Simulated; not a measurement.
# TaO (quartet): PBE, BLYP, r2SCAN, PBE0, B3LYP, wB97M-V over vertical spin and charge gaps, def2-TZVPP

Aim: run TaO (quartet) with these functionals over vertical spin and charge gaps, and hold them against the top wave-function level at the same points.

Program: an electronic-structure code, Gaussian basis. Level of theory: def2-TZVPP, all electrons in the functionals. These are calculated values, not measurements.

Plan: PBE, BLYP, r2SCAN, PBE0, B3LYP, wB97M-V, at charge 0, quartet; charge 0, doublet; charge 0, sextet; charge 1, triplet; charge 1, quintet (not every functional at every point).

4 further runs of the same task are left out: 2 for a known fault of the program, 2 set aside as unsound or not needed.

## (1) The geometry

The geometry is a PBE0/def2-TZVP stationary point (not a proven minimum). No spin-orbit coupling is included. Elements past krypton take def2 core potentials.

2 atoms, charge 0, spin multiplicity 4.

Atoms are counted from 1 here; the program's logs count them from 0.

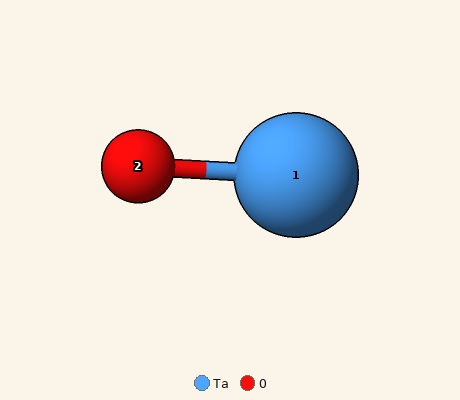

The geometry (tantalum blue, oxygen red); atoms are numbered from 1 in the order of the file.

No dispersion term is added; wB97M-V holds VV10 nonlocal correlation. B3LYP takes the VWN-RPA correlation.

The geometry shown and the zero of energy belong to the point charge 0, quartet. The yardstick, UCCSD(T), and other wave-function levels (R restricted, U unrestricted, valence and pair active spaces) come from earlier runs.

## (2) PBE, charge 0, quartet

File in.yaml:

```yaml
crystal:
  periodic: [false, false, false]
  atoms:
    - {symbol: Ta, position_ang: [0.000000, 0.000000, 0.000000]}
    - {symbol: O, position_ang: [0.000000, 0.000000, 1.698600]}
basis:
  gaussian: {orbitals: def2-TZVPP}
magnetization: {spin_polarized: true, initial_magnetization: 3}
hamiltonian: {xc: {name: PBE}}
output: {orbitals: {seedname: orbitals}}
```

Run with:

```sh
$ dft run in.yaml --threads 1 --pin off --events-out ev --progress --plain --max-ram 4096MiB --backend cpu
```

The log of the run, cut to the lines that bear on the results:

```text
Functional definition: PBE
  name "PBE"
  cite "Perdew, Burke & Ernzerhof, Phys. Rev. Lett. 77, 3865 (1996) doi:10.1103/PhysRevLett.77.3865"
  parent pbe
[...]
488 factors; their error is unknown
[...]
mean field -3596.76559532 eV, -132.1786976527 hartree, gradient 3.1e-5 eV, S^2 3.766886; 7 other end points of the search recorded, 0 dependent functions left out
reference -3596.76563832 eV, -132.1786992331 hartree; 12, 9 occupied and 75, 78 virtual orbitals, 488 factors
Total energy: -3596.76563832 eV, -132.1786992331 hartree
```

Run time: 9 s. Hardware: 1 thread of AMD EPYC 7R13, shared host.

From the report: ⟨S²⟩ of the determinant 3.767 (pure quartet: 3.75).

## (3) PBE, charge 0, doublet

in.yaml, as its differences from that of step 2:

```diff
@@ -7,3 +7,3 @@
   gaussian: {orbitals: def2-TZVPP}
-magnetization: {spin_polarized: true, initial_magnetization: 3}
+magnetization: {spin_polarized: true, initial_magnetization: 1}
 hamiltonian: {xc: {name: PBE}}
```

The command is unchanged.

The log of the run, cut to the lines that bear on the results:

```text
Functional definition: PBE
  name "PBE"
  cite "Perdew, Burke & Ernzerhof, Phys. Rev. Lett. 77, 3865 (1996) doi:10.1103/PhysRevLett.77.3865"
  parent pbe
[...]
488 factors; their error is unknown
[...]
mean field -3597.00271039 eV, -132.1874114707 hartree, gradient 8.3e-6 eV, S^2 1.044643; 14 other end points of the search recorded, 0 dependent functions left out
reference -3597.00274558 eV, -132.1874127640 hartree; 11, 10 occupied and 76, 77 virtual orbitals, 488 factors
Total energy: -3597.00274558 eV, -132.1874127640 hartree
```

Wall time 19 s (1 thread of AMD EPYC 7R13, shared host).

From the report: ⟨S²⟩ of the determinant 1.045 (pure doublet: 0.75).

From charge 0, quartet: -5.5 kcal/mol.

## (4) PBE, charge 0, sextet

in.yaml, as its differences from that of step 3:

```diff
@@ -7,3 +7,3 @@
   gaussian: {orbitals: def2-TZVPP}
-magnetization: {spin_polarized: true, initial_magnetization: 1}
+magnetization: {spin_polarized: true, initial_magnetization: 5}
 hamiltonian: {xc: {name: PBE}}
```

The command is unchanged.

The log of the run, cut to the lines that bear on the results:

```text
Functional definition: PBE
  name "PBE"
  cite "Perdew, Burke & Ernzerhof, Phys. Rev. Lett. 77, 3865 (1996) doi:10.1103/PhysRevLett.77.3865"
  parent pbe
[...]
488 factors; their error is unknown
[...]
mean field -3591.12505484 eV, -131.9714116132 hartree, gradient 1.5e-6 eV, S^2 8.753304; 10 other end points of the search recorded, 0 dependent functions left out
reference -3591.12509743 eV, -131.9714131786 hartree; 13, 8 occupied and 74, 79 virtual orbitals, 488 factors
Total energy: -3591.12509743 eV, -131.9714131786 hartree
```

Wall time 20 s (1 thread of AMD EPYC 7R13, shared host).

From the report: ⟨S²⟩ of the determinant 8.753 (pure sextet: 8.75).

From charge 0, quartet: +130.1 kcal/mol.

## (5) PBE, charge 1, triplet

in.yaml, as its differences from that of step 4:

```diff
@@ -7,3 +7,4 @@
   gaussian: {orbitals: def2-TZVPP}
-magnetization: {spin_polarized: true, initial_magnetization: 5}
+total_charge: 1
+magnetization: {spin_polarized: true, initial_magnetization: 2}
 hamiltonian: {xc: {name: PBE}}
```

The command is unchanged.

The log of the run, cut to the lines that bear on the results:

```text
Functional definition: PBE
  name "PBE"
  cite "Perdew, Burke & Ernzerhof, Phys. Rev. Lett. 77, 3865 (1996) doi:10.1103/PhysRevLett.77.3865"
  parent pbe
[...]
488 factors; their error is unknown
[...]
mean field -3589.23936664 eV, -131.9021138503 hartree, gradient 2.4e-5 eV, S^2 2.012946; 3 other end points of the search recorded, 0 dependent functions left out
reference -3589.23940481 eV, -131.9021152531 hartree; 11, 9 occupied and 76, 78 virtual orbitals, 488 factors
Total energy: -3589.23940481 eV, -131.9021152531 hartree
```

Wall time 4.1 s (1 thread of AMD EPYC 7R13, shared host).

From the report: ⟨S²⟩ of the determinant 2.013 (pure triplet: 2.00).

From charge 0, quartet: +173.6 kcal/mol.

## (6) PBE, charge 1, quintet

in.yaml, as its differences from that of step 5:

```diff
@@ -8,3 +8,3 @@
 total_charge: 1
-magnetization: {spin_polarized: true, initial_magnetization: 2}
+magnetization: {spin_polarized: true, initial_magnetization: 4}
 hamiltonian: {xc: {name: PBE}}
```

Launched as before.

The log of the run, cut to the lines that bear on the results:

```text
Functional definition: PBE
  name "PBE"
  cite "Perdew, Burke & Ernzerhof, Phys. Rev. Lett. 77, 3865 (1996) doi:10.1103/PhysRevLett.77.3865"
  parent pbe
[...]
488 factors; their error is unknown
[...]
mean field -3584.84878698 eV, -131.7407630237 hartree, gradient 1.5e-6 eV, S^2 6.002903; 12 other end points of the search recorded, 0 dependent functions left out
reference -3584.84882803 eV, -131.7407645323 hartree; 12, 8 occupied and 75, 79 virtual orbitals, 488 factors
Total energy: -3584.84882803 eV, -131.7407645323 hartree
```

It took 21 s on 1 thread of AMD EPYC 7R13, shared host.

From the report: ⟨S²⟩ of the determinant 6.003 (pure quintet: 6.00).

From charge 0, quartet: +274.8 kcal/mol.

## (7) BLYP, charge 0, quartet

File in.yaml:

```yaml
crystal:
  periodic: [false, false, false]
  atoms:
    - {symbol: Ta, position_ang: [0.000000, 0.000000, 0.000000]}
    - {symbol: O, position_ang: [0.000000, 0.000000, 1.698600]}
basis:
  gaussian: {orbitals: def2-TZVPP}
magnetization: {spin_polarized: true, initial_magnetization: 3}
hamiltonian: {xc: {name: BLYP}}
```

Same command.

The log of the run, cut to the lines that bear on the results:

```text
Functional definition: BLYP
  name "BLYP"
  cite "Becke, Phys. Rev. A 38, 3098 (1988) doi:10.1103/PhysRevA.38.3098"
  cite "Lee, Yang & Parr, Phys. Rev. B 37, 785 (1988) doi:10.1103/PhysRevB.37.785"
[...]
488 factors; their error is unknown
[...]
mean field -3597.37416602 eV, -132.2010622134 hartree, gradient 8.1e-6 eV, S^2 3.759294; 10 other end points of the search recorded, 0 dependent functions left out
reference -3597.37441178 eV, -132.2010712450 hartree; 12, 9 occupied and 75, 78 virtual orbitals, 488 factors
Total energy: -3597.37441178 eV, -132.2010712450 hartree
```

It took 14 s on 1 thread of AMD EPYC 7R13, shared host.

From the report: ⟨S²⟩ of the determinant 3.759 (pure quartet: 3.75).

## (8) BLYP, charge 0, sextet

in.yaml, as its differences from that of step 7:

```diff
@@ -7,3 +7,3 @@
   gaussian: {orbitals: def2-TZVPP}
-magnetization: {spin_polarized: true, initial_magnetization: 3}
+magnetization: {spin_polarized: true, initial_magnetization: 5}
 hamiltonian: {xc: {name: BLYP}}
```

The command is unchanged.

The log of the run, cut to the lines that bear on the results:

```text
Functional definition: BLYP
  name "BLYP"
  cite "Becke, Phys. Rev. A 38, 3098 (1988) doi:10.1103/PhysRevA.38.3098"
  cite "Lee, Yang & Parr, Phys. Rev. B 37, 785 (1988) doi:10.1103/PhysRevB.37.785"
[...]
488 factors; their error is unknown
[...]
mean field -3591.60920217 eV, -131.9892036995 hartree, gradient 7.2e-7 eV, S^2 8.752115; 10 other end points of the search recorded, 0 dependent functions left out
reference -3591.60945005 eV, -131.9892128091 hartree; 13, 8 occupied and 74, 79 virtual orbitals, 488 factors
Total energy: -3591.60945005 eV, -131.9892128091 hartree
```

It took 23 s on 1 thread of AMD EPYC 7R13, shared host.

From the report: ⟨S²⟩ of the determinant 8.752 (pure sextet: 8.75).

From charge 0, quartet: +132.9 kcal/mol.

## (9) BLYP, charge 1, triplet

in.yaml, as its differences from that of step 8:

```diff
@@ -7,3 +7,4 @@
   gaussian: {orbitals: def2-TZVPP}
-magnetization: {spin_polarized: true, initial_magnetization: 5}
+total_charge: 1
+magnetization: {spin_polarized: true, initial_magnetization: 2}
 hamiltonian: {xc: {name: BLYP}}
```

Launched as before.

The log of the run, cut to the lines that bear on the results:

```text
Functional definition: BLYP
  name "BLYP"
  cite "Becke, Phys. Rev. A 38, 3098 (1988) doi:10.1103/PhysRevA.38.3098"
  cite "Lee, Yang & Parr, Phys. Rev. B 37, 785 (1988) doi:10.1103/PhysRevB.37.785"
[...]
488 factors; their error is unknown
[...]
mean field -3590.09127402 eV, -131.9334208688 hartree, gradient 6.2e-5 eV, S^2 2.007393; 2 other end points of the search recorded, 0 dependent functions left out
reference -3590.09151789 eV, -131.9334298310 hartree; 11, 9 occupied and 76, 78 virtual orbitals, 488 factors
Total energy: -3590.09151789 eV, -131.9334298310 hartree
```

Wall time 6 s (1 thread of AMD EPYC 7R13, shared host).

From the report: ⟨S²⟩ of the determinant 2.007 (pure triplet: 2.00).

From charge 0, quartet: +167.9 kcal/mol.

## (10) r2SCAN, charge 0, quartet

File in.yaml:

```yaml
crystal:
  periodic: [false, false, false]
  atoms:
    - {symbol: Ta, position_ang: [0.000000, 0.000000, 0.000000]}
    - {symbol: O, position_ang: [0.000000, 0.000000, 1.698600]}
basis:
  gaussian: {orbitals: def2-TZVPP}
magnetization: {spin_polarized: true, initial_magnetization: 3}
hamiltonian: {xc: {name: r2SCAN}}
```

Same command.

The log of the run, cut to the lines that bear on the results:

```text
Functional definition: r2SCAN
  name "r2SCAN"
  cite "Furness, Kaplan, Ning, Perdew & Sun, J. Phys. Chem. Lett. 11, 8208 (2020) doi:10.1021/acs.jpclett.0c02405"
  cite "Furness, Kaplan, Ning, Perdew & Sun, J. Phys. Chem. Lett. 11, 9248 (2020) doi:10.1021/acs.jpclett.0c03077"
  parent r2scan
[...]
488 factors; their error is unknown
[...]
mean field -3597.74091483 eV, -132.2145399838 hartree, gradient 1.3e-5 eV, S^2 3.776112; 7 other end points of the search recorded, 0 dependent functions left out
reference -3597.74093318 eV, -132.2145406580 hartree; 12, 9 occupied and 75, 78 virtual orbitals, 488 factors
Total energy: -3597.74093318 eV, -132.2145406580 hartree
```

Run time: 25 s. Hardware: 1 thread of AMD EPYC 7R13, shared host.

From the report: ⟨S²⟩ of the determinant 3.776 (pure quartet: 3.75).

## (11) r2SCAN, charge 0, doublet

in.yaml, as its differences from that of step 10:

```diff
@@ -7,3 +7,3 @@
   gaussian: {orbitals: def2-TZVPP}
-magnetization: {spin_polarized: true, initial_magnetization: 3}
+magnetization: {spin_polarized: true, initial_magnetization: 1}
 hamiltonian: {xc: {name: r2SCAN}}
```

Same command.

The log of the run, cut to the lines that bear on the results:

```text
Functional definition: r2SCAN
  name "r2SCAN"
  cite "Furness, Kaplan, Ning, Perdew & Sun, J. Phys. Chem. Lett. 11, 8208 (2020) doi:10.1021/acs.jpclett.0c02405"
  cite "Furness, Kaplan, Ning, Perdew & Sun, J. Phys. Chem. Lett. 11, 9248 (2020) doi:10.1021/acs.jpclett.0c03077"
  parent r2scan
[...]
488 factors; their error is unknown
[...]
mean field -3597.86418251 eV, -132.2190699872 hartree, gradient 1.1e-5 eV, S^2 1.327958; 10 other end points of the search recorded, 0 dependent functions left out
reference -3597.86420302 eV, -132.2190707412 hartree; 11, 10 occupied and 76, 77 virtual orbitals, 488 factors
Total energy: -3597.86420302 eV, -132.2190707412 hartree
```

Wall time 32 s (1 thread of AMD EPYC 7R13, shared host).

From the report: ⟨S²⟩ of the determinant 1.328 (pure doublet: 0.75). The determinant is far from a pure spin state, so its energy mixes those of several spin states (harmless only where they are near-degenerate, as at dissociation).

From charge 0, quartet: -2.8 kcal/mol.

## (12) r2SCAN, charge 0, sextet

in.yaml, as its differences from that of step 11:

```diff
@@ -7,3 +7,4 @@
   gaussian: {orbitals: def2-TZVPP}
-magnetization: {spin_polarized: true, initial_magnetization: 1}
+magnetization: {spin_polarized: true, initial_magnetization: 5}
 hamiltonian: {xc: {name: r2SCAN}}
+output: {forces: true}
```

The command is unchanged.

The log of the run, cut to the lines that bear on the results:

```text
Functional definition: r2SCAN
  name "r2SCAN"
  cite "Furness, Kaplan, Ning, Perdew & Sun, J. Phys. Chem. Lett. 11, 8208 (2020) doi:10.1021/acs.jpclett.0c02405"
  cite "Furness, Kaplan, Ning, Perdew & Sun, J. Phys. Chem. Lett. 11, 9248 (2020) doi:10.1021/acs.jpclett.0c03077"
  parent r2scan
[...]
488 factors; their error is unknown
[...]
mean field -3592.53934724 eV, -132.0233859004 hartree, gradient 3.6e-6 eV, S^2 8.756042; 17 other end points of the search recorded, 0 dependent functions left out
[...]
reference -3592.53936573 eV, -132.0233865800 hartree; 13, 8 occupied and 74, 79 virtual orbitals, 488 factors
Total energy: -3592.53936573 eV, -132.0233865800 hartree
Atom 0 at     0.000000     0.000000     0.000000 Å, force     0.000000    -0.000000   -11.851142 eV/Å
Atom 1 at     0.000000     0.000000     1.698600 Å, force    -0.000000     0.000000    11.851142 eV/Å
Dipole moment:    -0.000000     0.000000    -0.133639 e Å
```

Run time: 72 s. Hardware: 1 thread of AMD EPYC 7R13, shared host; peak memory 0.25 GiB.

From the report: ⟨S²⟩ of the determinant 8.756 (pure sextet: 8.75).

From charge 0, quartet: +120.0 kcal/mol.

## (13) r2SCAN, charge 1, triplet

in.yaml, as its differences from that of step 12:

```diff
@@ -7,4 +7,4 @@
   gaussian: {orbitals: def2-TZVPP}
-magnetization: {spin_polarized: true, initial_magnetization: 5}
+total_charge: 1
+magnetization: {spin_polarized: true, initial_magnetization: 2}
 hamiltonian: {xc: {name: r2SCAN}}
-output: {forces: true}
```

Launched as before.

The log of the run, cut to the lines that bear on the results:

```text
Functional definition: r2SCAN
  name "r2SCAN"
  cite "Furness, Kaplan, Ning, Perdew & Sun, J. Phys. Chem. Lett. 11, 8208 (2020) doi:10.1021/acs.jpclett.0c02405"
  cite "Furness, Kaplan, Ning, Perdew & Sun, J. Phys. Chem. Lett. 11, 9248 (2020) doi:10.1021/acs.jpclett.0c03077"
  parent r2scan
[...]
488 factors; their error is unknown
[...]
mean field -3590.22665618 eV, -131.9383960715 hartree, gradient 1.4e-5 eV, S^2 2.022740; 4 other end points of the search recorded, 0 dependent functions left out
reference -3590.22667025 eV, -131.9383965886 hartree; 11, 9 occupied and 76, 78 virtual orbitals, 488 factors
Total energy: -3590.22667025 eV, -131.9383965886 hartree
```

It took 15 s on 1 thread of AMD EPYC 7R13, shared host.

From the report: ⟨S²⟩ of the determinant 2.023 (pure triplet: 2.00).

From charge 0, quartet: +173.3 kcal/mol.

(Part 1 of 3 ends here.)
